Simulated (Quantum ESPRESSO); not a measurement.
# SrFeO3: energy against a fixed spin moment

How stiff is the total moment of SrFeO3, and does E(M) have further minima?

Method: PBE with U = 5.62 eV on Fe d (ortho-atomic projectors); plane waves with GBRV 1.5 PBE potentials, no spin-orbit coupling, in Quantum ESPRESSO 7.5.

## (1) Starting point

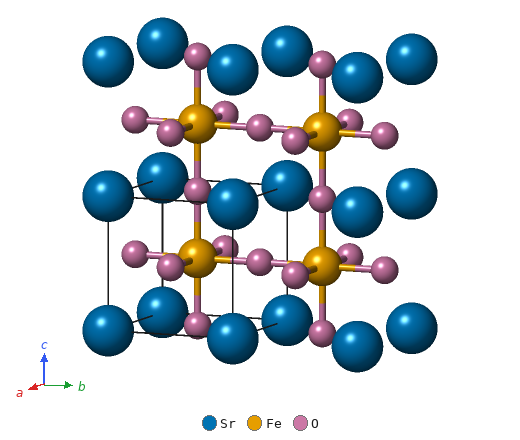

The starting structure, seen slightly off an axis (strontium blue, iron orange, oxygen pink). 1×2×2 cells are drawn. Some periodic images of atoms are drawn too.

The cell comes from Materials Project 2023-11-01, a database of computed structures, and need not be the stable phase.

## (2) No moment imposed

The input, pw.in:

```
&CONTROL
  calculation = 'scf'
  prefix = 'pwscf'
  outdir = './tmp'
  pseudo_dir = './pseudo'
  disk_io = 'nowf'
  tprnfor = .true.
  tstress = .true.
/
&SYSTEM
  ibrav = 0
  celldm(1) = 8
  nat = 5
  ntyp = 3
  ecutwfc = 40
  ecutrho = 280
  nbnd = 33
  occupations = 'smearing'
  smearing = 'fd'
  degauss = 0.00999582
  nspin = 2
  starting_magnetization(1) = 0
  starting_magnetization(2) = 0.25
  starting_magnetization(3) = 0
/
&ELECTRONS
  conv_thr = 1d-08
  electron_maxstep = 150
  mixing_beta = 0.3
/
ATOMIC_SPECIES
Sr     87.6200 sr_pbe_v1.uspp.F.UPF
Fe     55.8450 fe_pbe_v1.5.uspp.F.UPF
O      15.9990 o_pbe_v1.2.uspp.F.UPF
CELL_PARAMETERS alat
   0.9044261814408    0.0000000000000    0.0000000000000
   0.0000000000000    0.9044261814408    0.0000000000000
   0.0000000000000    0.0000000000000    0.9044261814408
ATOMIC_POSITIONS crystal
Sr      0.0000000000    0.0000000000    0.0000000000
Fe      0.5000000000    0.5000000000    0.5000000000
O       0.0000000000    0.5000000000    0.5000000000
O       0.5000000000    0.0000000000    0.5000000000
O       0.5000000000    0.5000000000    0.0000000000
K_POINTS automatic
6 6 6 0 0 0
HUBBARD {ortho-atomic}
U Fe-3d 5.6200
```

The run is started by

```
$ OMP_NUM_THREADS=1 mpirun -n 2 pw.x -nk 2 -in pw.in > pw.out
```

The log of the run:

```text
Program PWSCF v.7.5 starts

     Message from routine setup:
     using ibrav=0 with symmetry is DISCOURAGED, use correct ibrav instead

     K-points division:     npool     =       2
     Subspace diagonalization in iterative solution of the eigenvalue problem:

     G-vector sticks info
     --------------------
     sticks:   dense  smooth     PW     G-vecs:    dense   smooth      PW
     Sum        1177     673    213                30047    13037    2301

     Using Slab Decomposition

     bravais-lattice index     =            0
     lattice parameter (alat)  =       8.0000  a.u.
     unit-cell volume          =     378.7820 (a.u.)^3
     number of atoms/cell      =            5
     number of atomic types    =            3
     number of electrons       =        44.00
     number of Kohn-Sham states=           33
     kinetic-energy cutoff     =      40.0000  Ry
     charge density cutoff     =     280.0000  Ry
     scf convergence threshold =      1.0E-08
     mixing beta               =       0.3000
     number of iterations used =            8  plain     mixing
     Exchange-correlation= SLA  PW   PBE  PBE
                           (   1   4   3   4   0   0   0)
     Hubbard projectors: ortho-atomic
     Hubbard parameters of DFT+U (Dudarev formulation) in eV:
     U(Fe-3d) =  5.6200

     Internal variables: lda_plus_u =T, lda_plus_u_kind = 0

     Internal variables: orbital_resolved =F, hub_pot_fix =F, apply_U = F

     celldm(1)=   8.000000  celldm(2)=   0.000000  celldm(3)=   0.000000
     celldm(4)=   0.000000  celldm(5)=   0.000000  celldm(6)=   0.000000

     crystal axes: (cart. coord. in units of alat)
               a(1) = (   0.904426   0.000000   0.000000 )
               a(2) = (   0.000000   0.904426   0.000000 )
               a(3) = (   0.000000   0.000000   0.904426 )

     reciprocal axes: (cart. coord. in units 2 pi/alat)
               b(1) = (  1.105673  0.000000  0.000000 )
               b(2) = (  0.000000  1.105673  0.000000 )
               b(3) = (  0.000000  0.000000  1.105673 )

     PseudoPot. # 1 for Sr read from file:
     sr_pbe_v1.uspp.F.UPF
     Pseudo is Ultrasoft + core correction, Zval = 10.0
     Generated by new atomic code, or converted to UPF format
     Using radial grid of  883 points,  6 beta functions with:
                l(1) =   0
                l(2) =   0
                l(3) =   1
                l(4) =   1
                l(5) =   2
                l(6) =   2
     Q(r) pseudized with  6 coefficients,  rinner =    1.400   1.400   1.400
                                                       1.400   1.400

     PseudoPot. # 2 for Fe read from file:
     fe_pbe_v1.5.uspp.F.UPF
     Pseudo is Ultrasoft + core correction, Zval = 16.0
     Generated by new atomic code, or converted to UPF format
     Using radial grid of  861 points,  6 beta functions with:
                l(1) =   0
                l(2) =   0
                l(3) =   1
                l(4) =   1
                l(5) =   2
                l(6) =   2
     Q(r) pseudized with  8 coefficients,  rinner =    1.000   1.000   1.000
                                                       1.000   1.000

     PseudoPot. # 3 for O  read from file:
     o_pbe_v1.2.uspp.F.UPF
     Pseudo is Ultrasoft + core correction, Zval =  6.0
     Generated by new atomic code, or converted to UPF format
     Using radial grid of  737 points,  5 beta functions with:
                l(1) =   0
                l(2) =   0
                l(3) =   1
                l(4) =   1
                l(5) =   2
     Q(r) pseudized with  8 coefficients,  rinner =    0.900   0.900   0.900
                                                       0.900   0.900

     atomic species   valence    mass     pseudopotential
     Sr               10.00    87.62000     Sr( 1.00)
     Fe               16.00    55.84500     Fe( 1.00)
     O                 6.00    15.99900     O ( 1.00)

     Starting magnetic structure
     atomic species   magnetization
     Sr              0.000
     Fe              0.250
     O               0.000

     48 Sym. Ops., with inversion, found

   Cartesian axes

     site n.     atom                  positions (alat units)
         1        Sr     tau(   1) = (   0.0000000   0.0000000   0.0000000  )
         2        Fe     tau(   2) = (   0.4522131   0.4522131   0.4522131  )
         3        O      tau(   3) = (   0.0000000   0.4522131   0.4522131  )
         4        O      tau(   4) = (   0.4522131   0.0000000   0.4522131  )
         5        O      tau(   5) = (   0.4522131   0.4522131   0.0000000  )

     number of k points=    20  Fermi-Dirac smearing, width (Ry)=  0.0100
                       cart. coord. in units 2pi/alat
        k(    1) = (   0.0000000   0.0000000   0.0000000), wk =   0.0046296
        k(    2) = (   0.0000000   0.0000000   0.1842789), wk =   0.0277778
        k(    3) = (   0.0000000   0.0000000   0.3685578), wk =   0.0277778
        k(    4) = (   0.0000000   0.0000000  -0.5528367), wk =   0.0138889
        k(    5) = (   0.0000000   0.1842789   0.1842789), wk =   0.0555556
        [... 15 further k-points ...]

     Dense  grid:    30047 G-vectors     FFT dimensions: (  40,  40,  40)

     Smooth grid:    13037 G-vectors     FFT dimensions: (  30,  30,  30)

     Check: negative core charge=   -0.000023
     Generating pointlists ...
     new r_m :   0.2638 (alat units)  2.1104 (a.u.) for type    1
     new r_m :   0.1865 (alat units)  1.4923 (a.u.) for type    2
     new r_m :   0.1865 (alat units)  1.4923 (a.u.) for type    3

     Initial potential from superposition of free atoms

     starting charge      42.9663, renormalised to      44.0000

     negative rho (up, down):  3.307E-02 3.309E-02

     STARTING HUBBARD OCCUPATIONS:

     =================== HUBBARD OCCUPATIONS ===================
     ------------------------ ATOM    2 ------------------------
     Tr[ns(  2)] (up, down, total) =   5.00000  0.00000  5.00000
     Atomic magnetic moment for atom   2 =   5.00000
     [... lines left out ...]
     Number of occupied Hubbard levels =    5.0000

     Atomic wfc used for Hubbard projectors are orthogonalized

     Starting wfcs are   38 randomized atomic wfcs

     Self-consistent Calculation

     iteration #  1     ecut=    40.00 Ry     beta= 0.30
     Davidson diagonalization with overlap
     ethr =  1.00E-02,  avg # of iterations =  3.7

     =================== HUBBARD OCCUPATIONS ===================
     ------------------------ ATOM    2 ------------------------
     Tr[ns(  2)] (up, down, total) =   4.56275  0.39412  4.95687
     Atomic magnetic moment for atom   2 =   4.16862
     [... lines left out ...]
     Number of occupied Hubbard levels =    4.9569

     negative rho (up, down):  3.285E-02 3.286E-02

     total energy              =    -417.14193573 Ry
     estimated scf accuracy    <       1.34905634 Ry

     total magnetization       =     4.00 Bohr mag/cell
     absolute magnetization    =     4.46 Bohr mag/cell

     iteration #  2     ecut=    40.00 Ry     beta= 0.30
     Davidson diagonalization with overlap
     ethr =  3.07E-03,  avg # of iterations =  1.9

     negative rho (up, down):  3.288E-02 3.287E-02

     total energy              =    -417.37018585 Ry
     estimated scf accuracy    <       0.50535993 Ry

     total magnetization       =     4.15 Bohr mag/cell
     absolute magnetization    =     4.20 Bohr mag/cell

     iteration #  3     ecut=    40.00 Ry     beta= 0.30
     Davidson diagonalization with overlap
     ethr =  1.15E-03,  avg # of iterations =  1.5

     negative rho (up, down):  3.307E-02 3.305E-02

     total energy              =    -417.44251398 Ry
     estimated scf accuracy    <       0.06172418 Ry

     total magnetization       =     4.06 Bohr mag/cell
     absolute magnetization    =     4.36 Bohr mag/cell

     [... further iterations left out ...]

     iteration #  9     ecut=    40.00 Ry     beta= 0.30
     Davidson diagonalization with overlap
     ethr =  1.40E-08,  avg # of iterations =  1.5

     negative rho (up, down):  3.378E-02 3.376E-02

     total energy              =    -417.45577950 Ry
     estimated scf accuracy    <       0.00000038 Ry

     total magnetization       =     4.14 Bohr mag/cell
     absolute magnetization    =     4.41 Bohr mag/cell

     iteration # 10     ecut=    40.00 Ry     beta= 0.30
     Davidson diagonalization with overlap
     ethr =  8.67E-10,  avg # of iterations =  2.3

     negative rho (up, down):  3.378E-02 3.376E-02

     total energy              =    -417.45577984 Ry
     estimated scf accuracy    <       0.00000004 Ry

     total magnetization       =     4.15 Bohr mag/cell
     absolute magnetization    =     4.41 Bohr mag/cell

     iteration # 11     ecut=    40.00 Ry     beta= 0.30
     Davidson diagonalization with overlap
     ethr =  8.30E-11,  avg # of iterations =  2.5

     negative rho (up, down):  3.378E-02 3.376E-02

     total energy              =    -417.45577990 Ry
     estimated scf accuracy    <       0.00000002 Ry

     total magnetization       =     4.15 Bohr mag/cell
     absolute magnetization    =     4.41 Bohr mag/cell

     iteration # 12     ecut=    40.00 Ry     beta= 0.30
     Davidson diagonalization with overlap
     ethr =  4.68E-11,  avg # of iterations =  1.7

     negative rho (up, down):  3.378E-02 3.376E-02

     Magnetic moment per site  (integrated on atomic sphere of radius R)
     atom   1 (R=0.264)  charge=  7.5426  magn=  0.0054
     atom   2 (R=0.187)  charge= 12.7763  magn=  3.6270
     atom   3 (R=0.187)  charge=  5.2945  magn=  0.0460
     atom   4 (R=0.187)  charge=  5.2945  magn=  0.0460
     atom   5 (R=0.187)  charge=  5.2945  magn=  0.0460

     End of self-consistent calculation

     =================== HUBBARD OCCUPATIONS ===================
     ------------------------ ATOM    2 ------------------------
     Tr[ns(  2)] (up, down, total) =   4.79988  0.87414  5.67403
     Atomic magnetic moment for atom   2 =   3.92574
     [... lines left out ...]
     Number of occupied Hubbard levels =    5.6740

     [... lines left out ...]
     the Fermi energy is    10.7274 ev

!    total energy              =    -417.45577996 Ry
     estimated scf accuracy    <          1.4E-09 Ry
     smearing contrib. (-TS)   =      -0.00534404 Ry
     internal energy E=F+TS    =    -417.45043592 Ry

     The total energy is F=E-TS. E is the sum of the following terms:
     one-electron contribution =    -201.81433550 Ry
     hartree contribution      =     125.25018294 Ry
     xc contribution           =     -69.63754399 Ry
     ewald contribution        =    -271.43107296 Ry
     Hubbard energy            =       0.18233359 Ry

     total magnetization       =     4.15 Bohr mag/cell
     absolute magnetization    =     4.41 Bohr mag/cell

     convergence has been achieved in  12 iterations

     negative rho (up, down):  3.378E-02 3.376E-02

     Forces acting on atoms (cartesian axes, Ry/au):

     atom    1 type  1   force =     0.00000000    0.00000000    0.00000000
     atom    2 type  2   force =     0.00000000    0.00000000    0.00000000
     atom    3 type  3   force =     0.00000000    0.00000000    0.00000000
     atom    4 type  3   force =     0.00000000    0.00000000    0.00000000
     atom    5 type  3   force =     0.00000000    0.00000000    0.00000000

     Total force =     0.000000     Total SCF correction =     0.000000

     Computing stress (Cartesian axis) and pressure

     negative rho (up, down):  3.378E-02 3.376E-02
          total   stress  (Ry/bohr**3)                   (kbar)     P=      115.83
   0.00078736   0.00000000   0.00000000          115.83        0.00        0.00
   0.00000000   0.00078736   0.00000000            0.00      115.83        0.00
   0.00000000   0.00000000   0.00078736            0.00        0.00      115.83

=------------------------------------------------------------------------------=
   JOB DONE.
=------------------------------------------------------------------------------=
```

It took 48 s on 2 MPI ranks of AMD EPYC 7R43, shared host; peak memory 0.32 GiB.

Spin moment in the atom's sphere by atom:

```
atom  spin moment in the atom's sphere (μB)
 Sr1                                   0.01
 Fe2                                   3.63
  O3                                   0.05
  O4                                   0.05
  O5                                   0.05
```

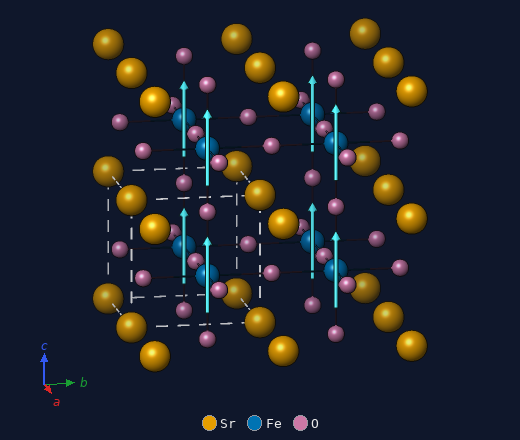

Spin moment in the atom's sphere as arrows, the longest 3.63 μB. Up and down stand for the sign. Arrows give size and sign along the axis of quantisation, drawn up and down the page. 2×2×2 cells are drawn. Some periodic images of atoms are drawn too.

Read from the output:

```yaml
smearing_term_ts: 0.07271 eV
pressure: 11.58 GPa
magnetization: 4.146 μB
absolute_magnetization: 4.407 μB
final_state: ferromagnetic
```

## (3) Moment fixed at 0 μB

The two spin channels are filled to separate Fermi energies, so that the total moment meets the target. Half of the up one less the down one is the slope dE/dM.

Changes to pw.in since step 2:

```diff
@@ -16,3 +16,3 @@
   ecutrho = 280
-  nbnd = 33
+  nbnd = 34
   occupations = 'smearing'
@@ -22,4 +22,5 @@
   starting_magnetization(1) = 0
-  starting_magnetization(2) = 0.25
+  starting_magnetization(2) = 0.0125
   starting_magnetization(3) = 0
+  tot_magnetization = 0
 /
```

The log of the run:

```text
     [... lines left out ...]
Program PWSCF v.7.5 starts
     [... lines left out ...]
     number of atoms/cell      =            5
     [... lines left out ...]
     number of electrons       =        44.00 (up:  22.00, down:  22.00)
     number of Kohn-Sham states=           34
     kinetic-energy cutoff     =      40.0000  Ry
     charge density cutoff     =     280.0000  Ry
     scf convergence threshold =      1.0E-08
     [... lines left out ...]
     48 Sym. Ops., with inversion, found
     [... lines left out ...]
     number of k points=    20  Fermi-Dirac smearing, width (Ry)=  0.0100
     [... lines left out ...]
     iteration # 19     ecut=    40.00 Ry     beta= 0.30
     [... lines left out ...]
     Magnetic moment per site  (integrated on atomic sphere of radius R)
     atom   1 (R=0.264)  charge=  7.5313  magn=  0.0016
     atom   2 (R=0.187)  charge= 12.9248  magn=  0.1384
     atom   3 (R=0.187)  charge=  5.2488  magn= -0.0454
     atom   4 (R=0.187)  charge=  5.2488  magn= -0.0454
     atom   5 (R=0.187)  charge=  5.2488  magn= -0.0454
     [... lines left out ...]
     Tr[ns(  2)] (up, down, total) =   3.14059  2.98993  6.13052
     [... lines left out ...]
     the spin up/dw Fermi energies are    10.1797   10.3072 ev
!    total energy              =    -417.24796564 Ry
     estimated scf accuracy    <          1.4E-09 Ry
     smearing contrib. (-TS)   =      -0.02989582 Ry
     [... lines left out ...]
     total magnetization       =    -0.00 Bohr mag/cell
     absolute magnetization    =     0.31 Bohr mag/cell
     convergence has been achieved in  19 iterations
     [... lines left out ...]
     Total force =     0.000000     Total SCF correction =     0.000000
     [... lines left out ...]
          total   stress  (Ry/bohr**3)                   (kbar)     P=       11.60
     [... lines left out ...]
```

Run time: 71 s. Hardware: 2 MPI ranks; peak memory 0.32 GiB.

This step gave:

```
magnetization                                 : 0 μB
absolute magnetization                        : 0.31 μB
half the difference of the two Fermi energies : -63.7 meV
largest moment                                : 0.1384 μB
```

## (4) Moment fixed at 0.56 μB

Changes to pw.in since step 3:

```diff
@@ -22,5 +22,5 @@
   starting_magnetization(1) = 0
-  starting_magnetization(2) = 0.0125
+  starting_magnetization(2) = 0.035
   starting_magnetization(3) = 0
-  tot_magnetization = 0
+  tot_magnetization = 0.56
 /
```

The log of the run:

```text
     [... lines left out ...]
Program PWSCF v.7.5 starts
     [... lines left out ...]
     number of atoms/cell      =            5
     [... lines left out ...]
     number of electrons       =        44.00 (up:  22.28, down:  21.72)
     number of Kohn-Sham states=           34
     kinetic-energy cutoff     =      40.0000  Ry
     charge density cutoff     =     280.0000  Ry
     scf convergence threshold =      1.0E-08
     [... lines left out ...]
     48 Sym. Ops., with inversion, found
     [... lines left out ...]
     number of k points=    20  Fermi-Dirac smearing, width (Ry)=  0.0100
     [... lines left out ...]
     iteration # 15     ecut=    40.00 Ry     beta= 0.30
     [... lines left out ...]
     Magnetic moment per site  (integrated on atomic sphere of radius R)
     atom   1 (R=0.264)  charge=  7.5338  magn=  0.0081
     atom   2 (R=0.187)  charge= 12.9169  magn=  0.8054
     atom   3 (R=0.187)  charge=  5.2506  magn= -0.0961
     atom   4 (R=0.187)  charge=  5.2506  magn= -0.0961
     atom   5 (R=0.187)  charge=  5.2506  magn= -0.0961
     [... lines left out ...]
     Tr[ns(  2)] (up, down, total) =   3.48384  2.61773  6.10157
     [... lines left out ...]
     the spin up/dw Fermi energies are    10.0164   10.7598 ev
!    total energy              =    -417.25903377 Ry
     estimated scf accuracy    <          7.3E-10 Ry
     smearing contrib. (-TS)   =      -0.02564600 Ry
     [... lines left out ...]
     total magnetization       =     0.56 Bohr mag/cell
     absolute magnetization    =     1.22 Bohr mag/cell
     convergence has been achieved in  15 iterations
     [... lines left out ...]
     Total force =     0.000000     Total SCF correction =     0.000000
     [... lines left out ...]
          total   stress  (Ry/bohr**3)                   (kbar)     P=       15.80
     [... lines left out ...]
```

The job ended after 56 s (2 MPI ranks; peak memory 0.31 GiB; 1.9 min of CPU time).

Spin moment in the atom's sphere by atom:

```
atom  spin moment in the atom's sphere (μB)
 Sr1                                  0.008
 Fe2                                  0.805
  O3                                 -0.096
  O4                                 -0.096
  O5                                 -0.096
```

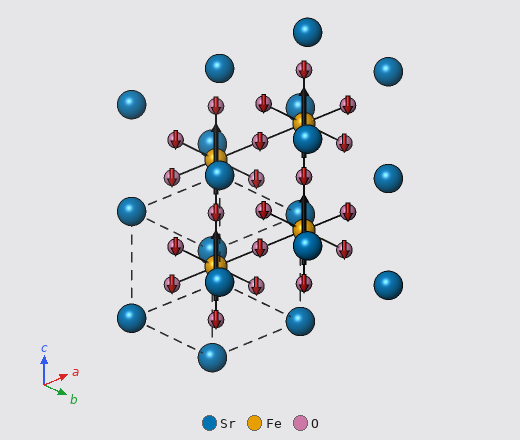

Spin moment in the atom's sphere as arrows, the longest 0.805 μB. Up and down stand for the sign. Arrows give size and sign along the axis of quantisation, drawn up and down the page. Each arrow also spans its atom, so small moments look longer than they are. The two directions have two colours. 2×1×2 cells are drawn. Some periodic images of atoms are drawn too.

This step gave:

* magnetization: 0.56 μB
* absolute magnetization: 1.219 μB
* half the difference of the two Fermi energies: -371.7 meV

[end of part 1 of 2]

[Logs and program files are shortened in this print: banners, set-up blocks, solver, clock and traceback lines can be left out without a mark of their own.]

[Logs are printed without paths, hosts, clocks, repeated set-up lines and the standing remarks that a program may print on its own settings, such as how far it seeks lower states.]

[Hosts, paths, dates, database ids (printed as entryN), source tags and the programs' standing remarks are cut or masked in the printed files.]

[Where a cell is said to come from a database of computed structures, the database is the Materials Project.]
